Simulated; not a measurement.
# BH₂+ (singlet): one geometry, many settings

Aim: run BH₂+ (singlet) at one geometry under a spread of methods and options, and see what each costs and gives.

Method: the settings change from run to run; program: unnamed code, Gaussian basis.

35 further runs of the same task are left out: 17 that didn't finish, 18 set aside as unsound or not needed.

### Step 1. The system

The geometry is a PBE0/def2-TZVP stationary point (not a proven minimum) of the parent state, kept for this charge and spin.

3 atoms, charge 1, spin multiplicity 1.

Atoms are counted from 1 here; the program's logs count them from 0.

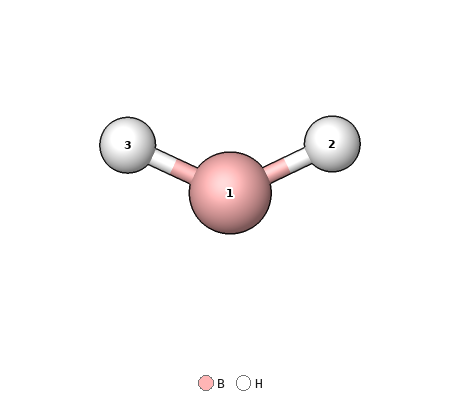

The structure; boron pink, hydrogen white; atoms are numbered from 1 in the order of the file.

### Step 2. CISD/STO-3G

Contents of in.yaml:

```yaml
crystal:
  periodic: [false, false, false]
  atoms:
    - {symbol: B, position_ang: [0.000000, -0.080006, 0.000000]}
    - {symbol: H, position_ang: [0.000000, 0.429067, -1.077008]}
    - {symbol: H, position_ang: [0.000000, 0.429067, 1.077008]}
basis:
  gaussian: {orbitals: STO-3G}
total_charge: 1
correlation: {active_space: {ras: {orbitals: [2, 0, 4], electrons: 4, max_holes: 2, max_particles: 2}, fixed_orbitals: true}}
output: {forces: true}
```

The run is started by

```console
> dft run in.yaml --threads 1 --pin off --events-out ev --progress --plain --max-ram 2393MiB
```

The program printed:

```text
Functional definition: HF
  name "HF"
  cite "Fock, Z. Phys. 61, 126 (1930) doi:10.1007/BF01340294"
  parent pbe
  exchange = exact_x
  correlation = 0
84 factors; integrals over basis functions are off by at most 3.2e-5 eV
mean field evaluation 1: about -683.5907 eV, gradient 1.1e1 eV
mean field evaluation 2: about -683.5791 eV, gradient 1.1e1 eV
mean field evaluation 4: about -684.0842 eV, gradient 4.6e-1 eV
mean field evaluation 8: about -684.0854 eV, gradient 5.0e-7 eV
mean field -684.08539482 eV, -25.1396745700 hartree, gradient 1.3e-6 eV, S^2 0.000000; 0 other end points of the search recorded, 0 dependent functions left out
reference -684.08539482 eV, -25.1396745700 hartree; 3, 3 occupied and 4, 4 virtual orbitals, 84 factors
state -685.23592333 eV, -25.1819557127 hartree
the calculation of the forces begins
Total energy: -685.23592333 eV, -25.1819557127 hartree
Atom 0 at     0.000000    -0.080006     0.000000 Å, force     0.000000     2.401006    -0.000000 eV/Å
Atom 1 at     0.000000     0.429067    -1.077008 Å, force    -0.000000    -1.200503    -1.507286 eV/Å
Atom 2 at     0.000000     0.429067     1.077008 Å, force     0.000000    -1.200503     1.507286 eV/Å
Dipole moment:     0.000000    -0.207791    -0.000000 e Å
```

Run time: 0.06 s. Hardware: 1 thread of Arm Neoverse V2, shared host.

From the report: 31 determinants.

### Step 3. CCSDT on UHF/def2-SVP

Contents of in.yaml:

```yaml
crystal:
  periodic: [false, false, false]
  atoms:
    - {symbol: B, position_ang: [0.000000, -0.080006, 0.000000]}
    - {symbol: H, position_ang: [0.000000, 0.429067, -1.077008]}
    - {symbol: H, position_ang: [0.000000, 0.429067, 1.077008]}
basis:
  gaussian: {orbitals: def2-SVP}
total_charge: 1
magnetization: {spin_polarized: true, initial_magnetization: 0}
correlation: {method: ccsdt, electrons: all}
accuracy: high
```

The command is unchanged.

The program printed:

```text
Functional definition: HF
  name "HF"
  cite "Fock, Z. Phys. 61, 126 (1930) doi:10.1007/BF01340294"
  parent pbe
  exchange = exact_x
  correlation = 0
475 factors; integrals over basis functions are off by at most 2.6e-9 eV
mean field evaluation 1: about -691.2100 eV, gradient 6.0e0 eV
mean field evaluation 2: about -691.2096 eV, gradient 6.0e0 eV
mean field evaluation 4: about -691.5460 eV, gradient 2.3e-1 eV
mean field evaluation 8: about -691.5468 eV, gradient 3.3e-8 eV
mean field evaluation 16: about -691.5468 eV, gradient 3.4e-8 eV
mean field -691.54682749 eV, -25.4138771630 hartree, gradient 3.4e-8 eV, S^2 0.000000; 0 other end points of the search recorded, 0 dependent functions left out
reference -691.54682749 eV, -25.4138771630 hartree; 3, 3 occupied and 21, 21 virtual orbitals, 475 factors
second order -1.61670346 eV of doubles, -0.00000000 eV of singles
cycle   1  -1.96646077 eV  change   -3.5e-1 eV  update   4.2e-2
cycle   2  -2.13228928 eV  change   -1.7e-1 eV  update   1.7e-2
cycle   3  -2.13823061 eV  change   -5.9e-3 eV  update   4.7e-3
cycle   4  -2.13998537 eV  change   -1.8e-3 eV  update   1.6e-3
cycle   5  -2.13965525 eV  change    3.3e-4 eV  update   4.4e-4
cycle   6  -2.13973436 eV  change   -7.9e-5 eV  update   1.1e-4
cycle   7  -2.13978860 eV  change   -5.4e-5 eV  update   3.2e-5
cycle   8  -2.13978102 eV  change    7.6e-6 eV  update   9.6e-6
cycle   9  -2.13978160 eV  change   -5.8e-7 eV  update   2.8e-6
cycle  10  -2.13978269 eV  change   -1.1e-6 eV  update   7.7e-7
cycle  11  -2.13978264 eV  change    4.2e-8 eV  update   2.6e-7
cycle  12  -2.13978254 eV  change    1.0e-7 eV  update   1.1e-7
cycle  13  -2.13978246 eV  change    8.2e-8 eV  update   3.8e-8
cycle  14  -2.13978247 eV  change   -8.3e-9 eV  update   1.5e-8
cycle  15  -2.13978247 eV  change   -3.1e-9 eV  update   1.3e-8
cycle  16  -2.13978247 eV  change    3.6e-9 eV  update   5.1e-9
cycle  17  -2.13978247 eV  change   -1.1e-9 eV  update   1.3e-9
cycle  18  -2.13978247 eV  change  -9.1e-10 eV  update  3.7e-10
cycle  19  -2.13978247 eV  change  -9.2e-11 eV  update  8.5e-11
Total energy: -693.68660996 eV, -25.4925127184 hartree
```

Wall time 1.1 s (1 thread of Arm Neoverse V2, shared host).

From the report: ⟨S²⟩ of the determinant 0.000 (pure singlet: 0.00); correlation -2.1398 eV; T1 0.008; largest double amplitude 0.06.

### Step 4. CCSDT(Q)/B on RHF/STO-3G

Contents of in.yaml:

```yaml
crystal:
  periodic: [false, false, false]
  atoms:
    - {symbol: B, position_ang: [0.000000, -0.080006, 0.000000]}
    - {symbol: H, position_ang: [0.000000, 0.429067, -1.077008]}
    - {symbol: H, position_ang: [0.000000, 0.429067, 1.077008]}
basis:
  gaussian: {orbitals: STO-3G}
total_charge: 1
magnetization: {spin_polarized: false}
correlation: {method: ccsdt_q_b, electrons: all}
```

Same command.

The program printed:

```text
Functional definition: HF
  name "HF"
  cite "Fock, Z. Phys. 61, 126 (1930) doi:10.1007/BF01340294"
  parent pbe
  exchange = exact_x
  correlation = 0
92 factors; integrals over basis functions are off by at most 1.6e-8 eV
mean field evaluation 1: about -683.5907 eV, gradient 1.1e1 eV
mean field evaluation 2: about -683.5792 eV, gradient 1.1e1 eV
mean field evaluation 4: about -684.0842 eV, gradient 4.6e-1 eV
mean field evaluation 8: about -684.0854 eV, gradient 5.0e-7 eV
mean field evaluation 16: about -684.0854 eV, gradient 6.7e-2 eV
mean field -684.08540827 eV, -25.1396750642 hartree, gradient 1.4e-6 eV, S^2 0.000000; 1 other end points of the search recorded, 0 dependent functions left out
reference -684.08540827 eV, -25.1396750642 hartree; 3, 3 occupied and 4, 4 virtual orbitals, 92 factors
second order -0.79550142 eV of doubles, -0.00000000 eV of singles
cycle   1  -1.04064301 eV  change   -2.5e-1 eV  update   4.0e-2
cycle   2  -1.17823931 eV  change   -1.4e-1 eV  update   1.8e-2
cycle   3  -1.18885117 eV  change   -1.1e-2 eV  update   5.3e-3
cycle   4  -1.19009987 eV  change   -1.2e-3 eV  update   9.1e-4
cycle   5  -1.18963255 eV  change    4.7e-4 eV  update   1.8e-4
cycle   6  -1.18974307 eV  change   -1.1e-4 eV  update   4.0e-5
cycle   7  -1.18975658 eV  change   -1.4e-5 eV  update   1.3e-5
cycle   8  -1.18975195 eV  change    4.6e-6 eV  update   3.7e-6
cycle   9  -1.18975664 eV  change   -4.7e-6 eV  update   9.2e-7
cycle  10  -1.18975447 eV  change    2.2e-6 eV  update   3.2e-7
cycle  11  -1.18975451 eV  change   -3.3e-8 eV  update   4.9e-8
perturbative correction -0.00018208 eV, -0.0000066915 hartree
Total energy: -685.27534486 eV, -25.1834044274 hartree
```

Run time: 0.21 s. Hardware: 1 thread of Arm Neoverse V2, shared host.

From the report: correlation -1.1899 eV; T1 0.009; largest double amplitude 0.07.

### Step 5. CCSDT(Q)/B on RHF/cc-pVTZ-DK

in.yaml: that of step 4 with these lines changed.

```diff
@@ -7,5 +7,7 @@
 basis:
-  gaussian: {orbitals: STO-3G}
+  gaussian: {orbitals: cc-pVTZ-DK}
 total_charge: 1
 magnetization: {spin_polarized: false}
-correlation: {method: ccsdt_q_b, electrons: all}
+hamiltonian: {pseudopotentials: {relativity: none}}
+correlation: {method: ccsdt_q_b, electrons: outside_noble_gas}
+scf: {omitted_lower_state_checks: [cluster_reference]}
```

The command is unchanged.

The program printed:

```text
Functional definition: HF
  name "HF"
  cite "Fock, Z. Phys. 61, 126 (1930) doi:10.1007/BF01340294"
  parent pbe
  exchange = exact_x
  correlation = 0
these checks for a lower state are left out or cut short: cluster_reference
684 factors; integrals over basis functions are off by at most 1.6e-7 eV
mean field evaluation 1: about -692.0126 eV, gradient 9.2e0 eV
mean field evaluation 2: about -692.0110 eV, gradient 9.2e0 eV
mean field evaluation 4: about -692.3640 eV, gradient 3.6e-1 eV
mean field evaluation 8: about -692.3648 eV, gradient 7.4e-5 eV
mean field -692.36478363 eV, -25.4439364965 hartree, gradient 2.5e-6 eV, S^2 0.000000; 0 other end points of the search recorded, 0 dependent functions left out
1 core orbitals not correlated: weight in the atoms' cores, before any rotation towards them, 1.000 or more for the frozen orbitals, at most 0.000 for the correlated occupied ones
reference -692.36478363 eV, -25.4439364965 hartree; 2, 2 occupied and 55, 55 virtual orbitals, 684 factors
second order -1.91370758 eV of doubles, -0.00000000 eV of singles
cycle   1  -2.24468579 eV  change   -3.3e-1 eV  update   4.2e-2
cycle   2  -2.42296619 eV  change   -1.8e-1 eV  update   1.8e-2
cycle   3  -2.42411930 eV  change   -1.2e-3 eV  update   4.4e-3
cycle   4  -2.42676621 eV  change   -2.6e-3 eV  update   1.9e-3
cycle   5  -2.42681270 eV  change   -4.6e-5 eV  update   5.7e-4
cycle   6  -2.42670449 eV  change    1.1e-4 eV  update   1.3e-4
cycle   7  -2.42678747 eV  change   -8.3e-5 eV  update   4.4e-5
cycle   8  -2.42680074 eV  change   -1.3e-5 eV  update   1.4e-5
cycle   9  -2.42679349 eV  change    7.3e-6 eV  update   4.2e-6
cycle  10  -2.42679503 eV  change   -1.5e-6 eV  update   1.5e-6
cycle  11  -2.42679510 eV  change   -7.5e-8 eV  update   4.4e-7
perturbative correction -0.00042845 eV, -0.0000157453 hartree
WARN: the results are in doubt because the basis set is contracted for relativity, which is off
Total energy: -694.79200718 eV, -25.5331353168 hartree
In doubt: the basis set is contracted for relativity, which is off
Checks for a lower state left out: cluster_reference
```

Wall time 2.3 s (1 thread of Arm Neoverse V2, shared host).

From the report: correlation -2.4272 eV; T1 0.009; largest double amplitude 0.06. Mind the lines of doubt at the end of the log.

### Step 6. BCCD(T) on UHF/6-31++G**

Contents of in.yaml:

```yaml
crystal:
  periodic: [false, false, false]
  atoms:
    - {symbol: B, position_ang: [0.000000, -0.080006, 0.000000]}
    - {symbol: H, position_ang: [0.000000, 0.429067, -1.077008]}
    - {symbol: H, position_ang: [0.000000, 0.429067, 1.077008]}
basis:
  gaussian: {orbitals: "6-31++G**"}
total_charge: 1
magnetization: {spin_polarized: true, initial_magnetization: 0}
correlation: {method: bccd_t, electrons: valence}
accuracy: high
```

Launched as before.

The program printed:

```text
Functional definition: HF
  name "HF"
  cite "Fock, Z. Phys. 61, 126 (1930) doi:10.1007/BF01340294"
  parent pbe
  exchange = exact_x
  correlation = 0
568 factors; integrals over basis functions are off by at most 2.8e-9 eV
mean field evaluation 1: about -691.8861 eV, gradient 6.2e0 eV
mean field evaluation 2: about -691.8845 eV, gradient 6.2e0 eV
mean field evaluation 4: about -692.2169 eV, gradient 2.3e-1 eV
mean field evaluation 8: about -692.2177 eV, gradient 8.7e-5 eV
mean field evaluation 16: about -692.2168 eV, gradient 2.3e-1 eV
mean field -692.21773114 eV, -25.4385324173 hartree, gradient 4.1e-9 eV, S^2 0.000000; 0 other end points of the search recorded, 0 dependent functions left out
1 core orbitals not correlated: weight in the atoms' cores, before any rotation towards them, 1.000 or more for the frozen orbitals, at most 0.000 for the correlated occupied ones
reference -692.21773114 eV, -25.4385324173 hartree; 2, 2 occupied and 28, 28 virtual orbitals, 568 factors
second order -1.63104815 eV of doubles, -0.00000000 eV of singles
cycle   1  -1.96332985 eV  change   -3.3e-1 eV  update   4.0e-2
cycle   2  -2.09495951 eV  change   -1.3e-1 eV  update   1.5e-2
cycle   3  -2.09787232 eV  change   -2.9e-3 eV  update   3.9e-3
cycle   4  -2.09795082 eV  change   -7.8e-5 eV  update   9.7e-4
cycle   5  -2.09774687 eV  change    2.0e-4 eV  update   2.1e-4
cycle   6  -2.09775734 eV  change   -1.0e-5 eV  update   4.7e-5
cycle   7  -2.09777636 eV  change   -1.9e-5 eV  update   1.4e-5
cycle   8  -2.09777218 eV  change    4.2e-6 eV  update   3.3e-6
cycle   9  -2.09777215 eV  change    3.3e-8 eV  update   9.2e-7
cycle  10  -2.09777244 eV  change   -2.9e-7 eV  update   2.3e-7
cycle  11  -2.09777256 eV  change   -1.2e-7 eV  update   6.3e-8
cycle  12  -2.09777252 eV  change    3.9e-8 eV  update   2.2e-8
cycle  13  -2.09777251 eV  change    1.7e-9 eV  update   1.1e-8
cycle  14  -2.09777249 eV  change    2.4e-8 eV  update   5.8e-8
cycle  15  -2.09777250 eV  change   -4.9e-9 eV  update   2.2e-8
cycle  16  -2.09777250 eV  change   -2.2e-9 eV  update   7.9e-9
cycle  17  -2.09777250 eV  change    2.6e-9 eV  update   2.4e-9
cycle  18  -2.09777249 eV  change   5.7e-10 eV  update  5.8e-10
cycle  19  -2.09777249 eV  change   5.3e-11 eV  update  1.5e-10
perturbative correction -0.02219030 eV, -0.0008154784 hartree
Total energy: -694.33769393 eV, -25.5164396129 hartree
```

It took 0.6 s on 1 thread of Arm Neoverse V2, shared host.

From the report: ⟨S²⟩ of the determinant 0.000 (pure singlet: 0.00); correlation -2.1200 eV; largest double amplitude 0.06.

### Step 7. The runs in one table

 † marks a result that the program doubts.

```csv
level,correlated,functions,energy (eV),time
CISD/STO-3G,outside noble gas,7,-685.2359,0.06 s
CCSDT on UHF/def2-SVP,all,24,-693.6866,1.1 s
CCSDT(Q)/B on RHF/STO-3G,all,7,-685.2753,0.21 s
CCSDT(Q)/B on RHF/cc-pVTZ-DK †,outside noble gas,58,-694.7920,2.3 s
BCCD(T) on UHF/6-31++G**,valence,31,-694.3377,0.6 s
```

### Step 8. Results

| quantity | value |
| --- | --- |
| runs | 5 |
| quickest | CISD/STO-3G, 0.06 s |
| slowest | CCSDT(Q)/B on RHF/cc-pVTZ-DK †, 2.3 s |

In words: Total energies in different bases, with other cores or another treatment of relativity can't be set against each other. CCSDT(Q)/B on RHF/cc-pVTZ-DK † took 38 times as long as CISD/STO-3G; the jobs differ in more than the method.
